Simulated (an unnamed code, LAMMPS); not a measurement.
# Al2O3 with crystalline order left by the classical run (155 atoms) in motion

Aim: follow Al2O3 with crystalline order left by the classical run (155 atoms) for a short time with forces from DFT, then look at structure and electrons in the last frame.

Calculated with the unnamed code; Kohn-Sham DFT, revPBE, PAW (set soft_2), plane waves.

### Step 1. Starting point

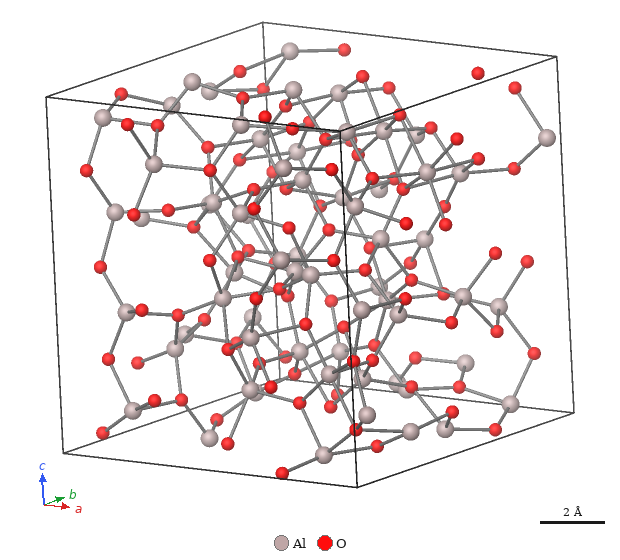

The cell as given, slightly off an axis (aluminium light grey, oxygen red). Bonds to atoms that aren't drawn are left out. Some periodic images of atoms are drawn too.

The cell holds 155 atoms: 62 Al and 93 O. Cell: a = 11.604 Å, b = 11.604 Å, c = 11.604 Å, α = 90.0°, β = 90.0°, γ = 90.0°. 155 atoms (62 Al, 93 O) placed at random at 3.36 g/cm³, melted at 5000 K for 10 ps at fixed volume with the Morse and Coulomb pair potential with partial charges (Pedone, Malavasi, Menziani, Cormack and Segre, J. Phys. Chem. B 110, 11780 (2006)). Quenched from 5000 K to 300 K at 20 K/ps and fixed volume, held 5 ps, then minimised at fixed cell.

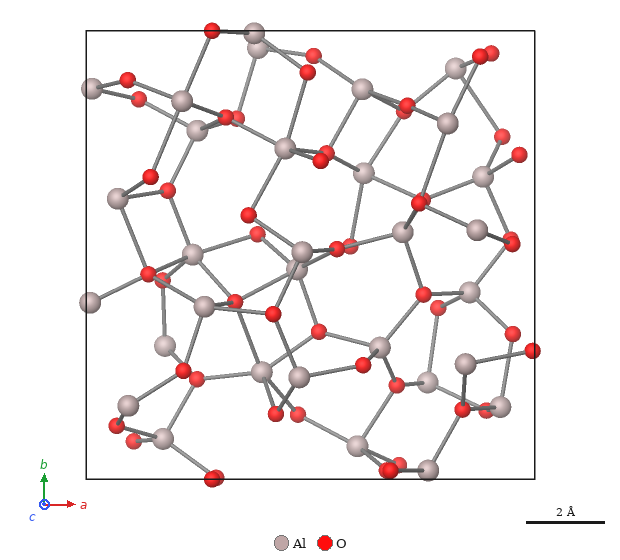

A slice 6 Å thick through the middle of the cell. Bonds to atoms that aren't drawn are left out.

What the set-up can't give: The quench rate of 20 K/ps is orders of magnitude faster than experiment, which tends to freeze in extra defects. The starting topology of bonds comes from the classical model. Sampling is at Γ alone, for a cell whose shortest periodic width is 12 Å.

### Step 2. Making the structure

A classical potential makes the cell, at a small fraction of what the same run would cost in DFT.

This step: classical MD, Morse and Coulomb pair potential with partial charges (Pedone, Malavasi, Menziani, Cormack and Segre, J. Phys. Chem. B 110, 11780 (2006)) (LAMMPS 22 Jul 2025 - Update 4).

The input, in.lmp:

```
# melt-quench of Al62O93
units metal
atom_style charge
boundary p p p
region box block 0 11.6041 0 11.6041 0 11.6041
create_box 2 box
mass 1 26.9815   # Al
mass 2 15.9990   # O
create_atoms 1 random 62 207889 NULL overlap 1.5 maxtry 2000
create_atoms 2 random 93 207896 NULL overlap 1.5 maxtry 2000
pair_style hybrid/overlay pedone 5.5 coul/long 8.0
pair_coeff * * coul/long
pair_coeff 1 2 pedone 0.361581 1.900442 2.164818 0.9   # Al-O
pair_coeff 2 2 pedone 0.042395 1.379316 3.618701 22   # O-O
set type 1 charge 1.8
set type 2 charge -1.2
kspace_style pppm 1.0e-4
neigh_modify delay 0 every 1 check yes
thermo_style custom step time temp pe press density
thermo_modify norm yes
timestep 0.002
thermo 100
min_style cg
minimize 1e-4 1e-4 200 2000
reset_timestep 0
velocity all create 5000 207890 mom yes dist gaussian
fix lim all nve/limit 0.05
fix lan all langevin 5000 5000 0.2 207891 zero yes
thermo 500
run 1000 post no
unfix lim
unfix lan
thermo 833
fix md all nvt temp 5000 5000 0.2
run 5000 post no
unfix md
thermo 11750
fix md all nvt temp 5000 300 0.2
run 117500 post no
unfix md
thermo 1250
fix md all nvt temp 300 300 0.2
run 2500 post no
unfix md
thermo 100
min_style cg
minimize 0 1e-3 2000 20000
write_dump all custom glass.dump id type xs ys zs modify sort id
```

Command:

```sh
lmp -in in.lmp -log none -nocite
```

Numbers of over 12 decimals in the logs are rounded to 6 here.

The log of the run:

```text
LAMMPS (22 Jul 2025 - Update 4)
Created orthogonal box = (0 0 0) to (11.6041 11.6041 11.6041)
Created 62 atoms
Created 93 atoms
PPPM initialization ...
  G vector (1/distance) = 0.37656492
  grid = 12 12 12
  estimated relative force accuracy = 7.7662728e-05
   Step          Time           Temp          PotEng         Press         Density
         0   0              0             -1.8837929      987064.43      3.3589705
        75   0.15           0             -13.522055     -12886.412      3.3589705
Minimization stats:
  Stopping criterion = energy tolerance
  Energy initial, next-to-last, final =
      -1.8837928530213  -13.5207729359245  -13.5220545164844
  Force two-norm initial, final = 389.7512 2.3562433
  Iterations, force evaluations = 75 90
   Step          Time           Temp          PotEng         Press         Density
         0   0              5000          -13.522055      55149.792      3.3589705
       500   1              1987.8271     -13.239698      22592.187      3.3589705
      1000   2              2073.496      -13.194868      52591.729      3.3589705
   Step          Time           Temp          PotEng         Press         Density
[... 2 lines left out ...]
      2499   4.998          4832.4415     -12.771644      142792.59      3.3589705
      3332   6.664          5224.2457     -12.819964      136608.42      3.3589705
      4165   8.33           5008.4978     -12.75288       156718.81      3.3589705
      4998   9.996          4721.2567     -12.758439      165922.91      3.3589705
      5831   11.662         4688.1113     -12.751488      204966.24      3.3589705
[... 1 line left out ...]
   Step          Time           Temp          PotEng         Press         Density
[... 12 lines left out ...]
   Step          Time           Temp          PotEng         Press         Density
[... 2 lines left out ...]
    125000   250            308.36767     -13.618465     -104421.14      3.3589705
    126000   252            303.05116     -13.612598     -107241.28      3.3589705
   Step          Time           Temp          PotEng         Press         Density
    126000   252            303.05116     -13.612598     -107241.28      3.3589705
    126015   252.03         303.05116     -13.652664     -114708.29      3.3589705
Minimization stats:
  Stopping criterion = linesearch alpha is zero
  Energy initial, next-to-last, final =
     -13.6125980469525  -13.6526641389111  -13.6526641389111
  Force two-norm initial, final = 15.001312 0.50415502
  Iterations, force evaluations = 15 61
```

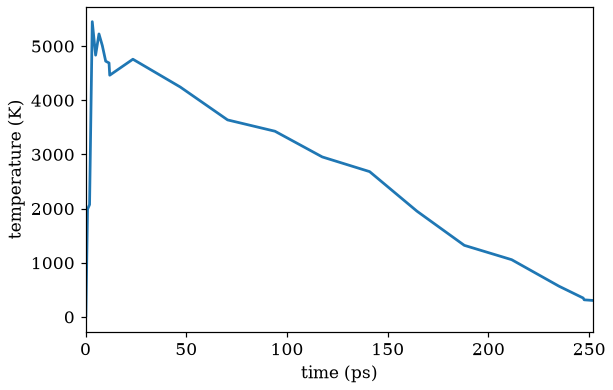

Temperature, plotted against time.

### Step 3. Single point at the start

A single point comes first, to see the forces before anything moves.

The input, input.yaml:

```yaml
crystal:
  lattice:
    - [11.6041, 0.0, 0.0]
    - [0.0, 11.6041, 0.0]
    - [0.0, 0.0, 11.6041]
  atoms:
    - { symbol: Al, position: [0.65499, 0.2939, 0.50163] }
    - { symbol: Al, position: [0.72357, 0.22273, 0.01758] }
    - { symbol: Al, position: [0.77202, 0.03779, 0.86618] }
    - { symbol: Al, position: [0.65736, 0.97354, 0.11189] }
    - { symbol: Al, position: [0.00908, 0.39387, 0.57835] }
    - { symbol: Al, position: [0.48205, 0.50672, 0.70734] }
    - { symbol: Al, position: [0.48673, 0.23284, 0.91953] }
    - { symbol: Al, position: [0.20288, 0.84809, 0.97004] }
    - { symbol: Al, position: [0.17599, 0.29775, 0.24795] }
    - { symbol: Al, position: [0.01322, 0.87108, 0.48796] }
    - { symbol: Al, position: [0.96584, 0.10639, 0.17744] }
    - { symbol: Al, position: [0.76277, 0.01977, 0.61092] }
    - { symbol: Al, position: [0.99412, 0.94558, 0.7825] }
    - { symbol: Al, position: [0.26401, 0.38502, 0.64823] }
    - { symbol: Al, position: [0.28947, 0.0911, 0.81997] }
    - { symbol: Al, position: [0.37488, 0.99455, 0.56854] }
    - { symbol: Al, position: [0.21413, 0.84328, 0.69023] }
    - { symbol: Al, position: [0.41101, 0.98545, 0.03117] }
    - { symbol: Al, position: [0.88511, 0.67472, 0.38338] }
    - { symbol: Al, position: [0.0941, 0.44347, 0.8922] }
    - { symbol: Al, position: [0.43076, 0.75844, 0.89297] }
    - { symbol: Al, position: [0.84615, 0.25706, 0.71993] }
    - { symbol: Al, position: [0.92353, 0.16142, 0.45703] }
    - { symbol: Al, position: [0.47176, 0.49833, 0.96088] }
    - { symbol: Al, position: [0.61604, 0.86978, 0.47794] }
    - { symbol: Al, position: [0.48096, 0.22514, 0.17716] }
    - { symbol: Al, position: [0.04834, 0.51472, 0.23071] }
    - { symbol: Al, position: [0.47532, 0.22754, 0.67135] }
    - { symbol: Al, position: [0.70596, 0.5511, 0.55415] }
    - { symbol: Al, position: [0.23774, 0.50114, 0.42482] }
    - { symbol: Al, position: [0.44422, 0.73765, 0.60638] }
    - { symbol: Al, position: [0.64992, 0.66316, 0.82775] }
    [... 117 atom lines left out ...]
    - { symbol: O, position: [0.626, 0.28127, 0.91226] }
    - { symbol: O, position: [0.9591, 0.50265, 0.1029] }
    - { symbol: O, position: [0.51918, 0.32912, 0.44228] }
    - { symbol: O, position: [0.55922, 0.51347, 0.57315] }
    - { symbol: O, position: [0.67862, 0.01951, 0.74731] }
    - { symbol: O, position: [0.83589, 0.17147, 0.84077] }
kpoints:
  mp_grid: { grid: [1, 1, 1] }
hamiltonian:
  xc: revpbe
scf:
  occupations: { method: fermi_dirac, width: 0.078 }
output:
  forces: true
```

Command:

```sh
dft run input.yaml --threads 4 --pin off --max-ram 8192MiB --backend cpu --events-out ev --progress --plain --runs-dir out
```

The log of the run:

```text
Engine: dft, aarch64-unknown-linux-gnu
Pseudopotentials: kind: paw
Pseudopotential: Al, paw, valence charge 3, recommended cutoff 420 eV (normal), Al.paw
Pseudopotential: O, paw, valence charge 6, recommended cutoff 420 eV (normal), O.paw
[... 5 lines on functional and potentials left out ...]
Crystal: 155 atoms, lattice volume = 1562.552 Å³
Basis set: ecut = 420 eV, 30647 PW (Γ), exchange–correlation on 160×160×160 points (8 copies of the dense FFT grid, shifted against one another)
Bands: 527, of which v1, the nominal top of the filled ones, is band 372 counted from 1 (371 counted from 0)
Symmetry: 1 space group operations
Space group: P1 (ITA 1), of the structure as read, at distance tolerance 1.2e-4 Å
k-points: 1
[... 7 lines on functional and potentials left out ...]
Initial density: superposition of atomic densities (neutral atoms: chi_scale 0, normalization atom), corrected by the library's trained network
Initial wavefunctions: pseudopotential atomic-orbital guess
Functional: x = revpbe(κ = 1.245, μ = 0.219515), c = pbe(β = 0.066725)
SCF iter   1: F=—  HF=-86550.401569 eV  |F-HF|=—  |Δ(HF+E_count)|=         —  Δρ=3.76e-3  dr2=2.40e-1  ethr=1.77e-3  ⟨swp⟩=6.0  Hψ=2355  notcnv=0  defer=71
preconditioner: auto → Resta (q_TF=auto, 2.411 Å⁻¹)  ε∞=3.6  [insulator: Δε(μ)=3.787 eV  Ē_g=16.031 eV  σ=0.078 eV  W_gap=1.00  n_scr=364 (ndim 8)  ℏωp=25.6 eV  f_vac=0.002  D(μ)=0.00/eV (n_scr^D=0)  ε∞_Penn≈3.6]
SCF iter   2: F=—  HF=-86550.377000 eV  |F-HF|=—  |Δ(HF+E_count)|=   2.46e-2  Δρ=1.81e-3  dr2=5.70e-2  ethr=3.23e-5  ⟨swp⟩=3.0  Hψ=979  notcnv=0  defer=100
SCF iter   3: F=—  HF=-86550.377847 eV  |F-HF|=—  |Δ(HF+E_count)|=   8.47e-4  Δρ=4.42e-4  dr2=6.56e-3  ethr=7.66e-6  ⟨swp⟩=3.0  Hψ=664  notcnv=0  defer=6
automatic band count: iteration 3 solves 431 bands in place of 527: the levels show a gap, and the empty bands left out lie too high to hold charge; the band table lists the bands solved (type scf.n_extra_bands for more)
SCF iter   4: F=—  HF=-86550.377168 eV  |F-HF|=—  |Δ(HF+E_count)|=   6.79e-4  Δρ=1.23e-4  dr2=4.57e-4  ethr=8.82e-7  ⟨swp⟩=2.0  Hψ=658  notcnv=0  defer=6
SCF iter   5: F=—  HF=-86550.377202 eV  |F-HF|=—  |Δ(HF+E_count)|=   3.40e-5  Δρ=3.81e-5  dr2=2.77e-5  ethr=6.14e-8  ⟨swp⟩=2.0  Hψ=658  notcnv=0  defer=6
SCF iter   6: F=—  HF=-86550.377468 eV  |F-HF|=—  |Δ(HF+E_count)|=   2.65e-4  Δρ=1.39e-5  dr2=2.88e-6  ethr=3.72e-9  ⟨swp⟩=2.0  Hψ=803  notcnv=0  defer=45
SCF iter   7: F=—  HF=-86550.377468 eV  |F-HF|=—  |Δ(HF+E_count)|=   4.15e-7  Δρ=3.36e-6  dr2=1.75e-7  ethr=3.86e-10  ⟨swp⟩=2.0  Hψ=713  notcnv=0  defer=45
SCF iter   8: F=-86550.377468 eV  HF=-86550.377468 eV  |F-HF|=1.39e-8  |Δ(HF+E_count)|=   1.69e-8  Δρ=1.43e-6  dr2=2.48e-8  ethr=1.34e-11  ⟨swp⟩=4.0  Hψ=1298  notcnv=0
SCF 1 converged in 8 iterations: F = -86550.377468 eV  dr2 = 2.48e-8
  greatest PAW one-centre occupation: 0.867 electrons in one spin orbital (limit 2), on the O atom at site 151 (counted from 0), in its partial waves of l = 0
SCF converged after 8 iterations
Free energy (F): -86550.377468 eV
Harris-Foulkes:  -86550.377468 eV  (|F-HF|=1.39e-8)
Internal energy: -86550.377468 eV  (E = F + TS)
E sigma→0 (E₀):  -86550.377468 eV
Fermi energy:    8.451437 eV
--- Per-component energies (eV) ---
  E_band       = -318.972866
  E_kinetic    = 18208.288434
  E_local      = -35454.931566  (includes V_loc(G=0)·N_el)
  E_nonlocal   = 4974.140749
  E_hartree    = 13124.380986
  E_xc         = -9483.080498
  E_vxc        = -10729.505054  (∫ρ·V_xc dr)
  E_paw        = -43951.266541  (= ΣΔE_a)
  E_vpaw       = -3565.951048  (= ΣTr[D̂ρ^β])
  E_aug_tail   = 0.232753  (compensation charges beyond the density's cutoff)
  E_ewald      = -33965.812359
  E_core_change = -2.329426  (= ΣΔE_core)
  E_smearing   = -0.000000  (= −TS)
  E_closure    = 0.000000  (closes the sum)
  Σ components = -86550.377468   (vs F -86550.377468, Δ=0.00e0)
--- Forces (eV/Å), atoms counted from 1 ---
  atom   1  Al    -0.44339721     0.19318150     0.10264513
  atom   2  Al    -0.28768802     0.19373639     0.14307966
  atom   3  Al    -0.18947633    -0.31078534    -0.16884150
  atom   4  Al    -0.02915514     0.08982631    -0.33709079
  atom   5  Al    -0.29433367    -0.00084796    -0.14299835
  atom   6  Al    -0.25736044     0.29397867     0.01255155
  atom   7  Al    -0.28310224     0.19010923     0.65992731
  atom   8  Al     0.31992560    -0.54535783     0.00985205
  atom   9  Al    -0.41810490     0.18400152    -0.21850432
  atom  10  Al     0.06698096    -0.61740574    -0.50564132
  atom  11  Al     0.25592871     0.54845215     0.00929157
  atom  12  Al     0.06819807    -1.12578577     0.53980829
  atom  13  Al    -0.64423881    -0.12218239    -0.13152206
  atom  14  Al    -0.07333684     0.43240035     0.28127731
[...]
atom 154  O     -0.39861950     0.81070347    -0.39118563
  atom 155  O      0.40918904     0.23845654     0.90422357
  max |Σ_I F_I| component: 8.89e-5 eV/Å
```

Run time: 16 s. Hardware: 4 threads of Arm Neoverse V2, shared host; peak memory 2.3 GiB.

Numbers from this run:

- free energy: -86550.3775 eV
- free energy per atom: -558.3895 eV/atom
- SCF cycles: 8
- r.m.s. force component: 0.4192 eV/Å
- longest force: 1.649 eV/Å
- Fermi energy: 8.451 eV

The r.m.s. force component of 0.42 eV/Å sets the starting point.

Neighbours are counted within 2.27 Å (O-Al).

Length of the force by element and coordination:

| element | coordination | atoms | mean length of the force (eV/Å) | spread | least | most |
| --- | --- | --- | --- | --- | --- | --- |
| Al | all | 62 | 0.516 | 0.214 | 0.169 | 1.25 |
| Al | 4 | 37 | 0.504 | 0.203 | 0.169 | 1.06 |
| Al | 5 | 21 | 0.532 | 0.235 | 0.263 | 1.25 |
| Al | 6 | 4 | 0.535 | 0.195 | 0.326 | 0.828 |
| O | all | 93 | 0.757 | 0.312 | 0.0891 | 1.65 |
| O | 2 | 9 | 1.05 | 0.294 | 0.466 | 1.44 |
| O | 3 | 77 | 0.707 | 0.280 | 0.0891 | 1.32 |
| O | 4 | 7 | 0.928 | 0.386 | 0.436 | 1.65 |

(Part 1 of 3 ends here.)

[Logs are printed without paths, hosts, clocks, repeated set-up lines and the standing remarks that a program may print on its own settings, such as how far it seeks lower states.]

[Hosts, paths, dates, database ids (printed as entryN), source tags and the programs' standing remarks are cut or masked in the printed files.]
